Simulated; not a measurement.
## CH₄FSi (charge −1): single-point calculation

- system: CH₄FSi, charge −1
- method: RKS r2SCAN-D4/def2-TZVPPD

The geometry comes from this level: PBE0-D4/def2-TZVPD.

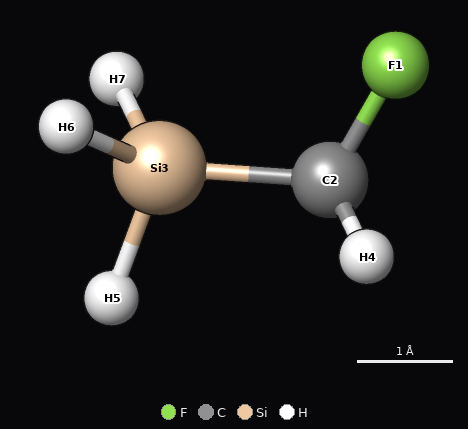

Figure 1. The input geometry (ball-and-stick view, seen at a tilt; atoms are numbered from 1 in the order of the input).

The input:
```yaml
crystal:
  periodic: [false, false, false]
  atoms:
    - {symbol: F, position_ang: [-0.505649, -1.858581, 0.980012]}
    - {symbol: C, position_ang: [-0.489367, -1.029379, -0.201125]}
    - {symbol: Si, position_ang: [0.368261, 0.548481, -0.037472]}
    - {symbol: H, position_ang: [-1.518798, -0.981160, -0.575970]}
    - {symbol: H, position_ang: [0.219383, 1.258878, -1.357249]}
    - {symbol: H, position_ang: [0.075515, 1.673692, 0.984054]}
    - {symbol: H, position_ang: [1.850654, 0.388067, 0.207749]}
basis:
  gaussian: {orbitals: "def2-TZVPPD.json"}
total_charge: -1
hamiltonian: {xc: r2scan, dispersion: d4}
```

Launched with:
```bash
dft run in.yaml --threads 2 --pin off --events-out ev --progress --plain --max-ram 4352MiB
```

Log:
```
Functional definition: r2SCAN
  name "r2SCAN"
  cite "Furness, Kaplan, Ning, Perdew & Sun, J. Phys. Chem. Lett. 11, 8208 (2020) doi:10.1021/acs.jpclett.0c02405"
  cite "Furness, Kaplan, Ning, Perdew & Sun, J. Phys. Chem. Lett. 11, 9248 (2020) doi:10.1021/acs.jpclett.0c03077"
  parent r2scan
  parameter k0 = 0.174
  parameter k1 = 0.065
  parameter a1 = 4.9479
  exchange = r2scan_x(k0 = k0, k1 = k1, a1 = a1)
  correlation = r2scan_c
912 factors; their error is unknown
mean field evaluation 1: about -11689.6604 eV, gradient 5.1e1 eV
mean field evaluation 2: about -11680.5655 eV, gradient 9.0e1 eV
mean field evaluation 4: about -11694.4312 eV, gradient 9.0e0 eV
mean field evaluation 8: about -11694.6661 eV, gradient 4.8e-2 eV
mean field evaluation 16: about -11694.6434 eV, gradient 6.3e-5 eV
mean field -11694.64340579 eV, -429.7702182488 hartree, gradient 1.3e-5 eV, S^2 0.000000; 0 other end points of the search recorded, 0 dependent functions left out
reference -11694.64342240 eV, -429.7702188592 hartree; 17, 17 occupied and 176, 176 virtual orbitals, 912 factors
Total energy: -11694.67411890 eV, -429.7713469347 hartree
```

Key numbers:

| quantity | value |
| --- | --- |
| outcome | converged |
| total energy | −11694.6741 eV |
| mean-field energy | −11694.6434 eV |
| dispersion energy | −0.0307 eV |
| SCF solution under orbital rotations | stable |
| hardware | 2 threads of Arm Neoverse V1, 23 GiB of memory available, shared host |
| wall time | 4.1 s (CPU time 7.6 s) |
| peak memory | 0.21 GiB |
